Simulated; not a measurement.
# Vibrational spectrum of crystalline PdTe

PdTe (space group P6₃/mmc, No. 194), a = 4.157 Å and c = 5.612 Å. The plot shows phonons computed with PBEsol by linear response on a 3 × 3 × 2 mesh of wavevectors (a plane-wave cutoff of 420 eV and 9 × 9 × 6 k-points), at the computed lattice constants. Dots mark the points of the path between which the lines are smooth curves.

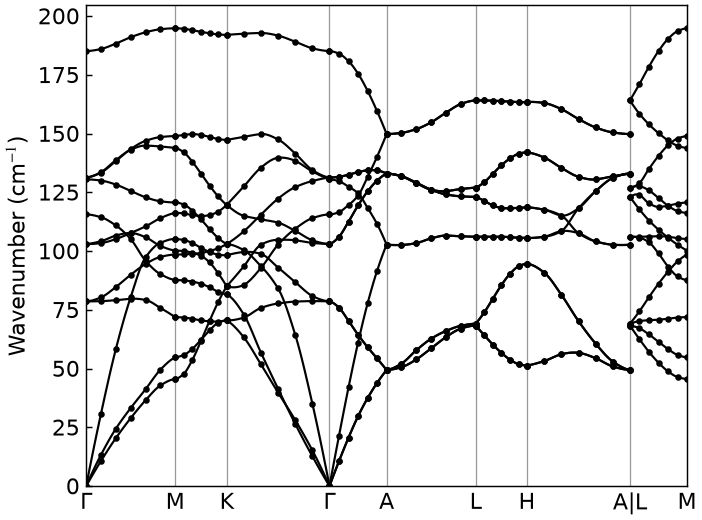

12 branches are drawn, three for each of the four atoms of the primitive cell. The highest frequency on these lines is 195 cm⁻¹, at M. Along Γ–A, for example, the two lowest branches coincide: they are the transverse acoustic pair, which reaches 49.4 cm⁻¹ at A.

Run time: 61 s on 1 × NVIDIA GB200 with 16 threads of Arm Neoverse V2, shared host (DFPT phonons and electron-phonon coupling, PBEsol, TePd, 4 atoms, k-mesh 9×9×6, cutoff 420 eV, q-mesh 3×3×2, dense mesh 18×18×12).
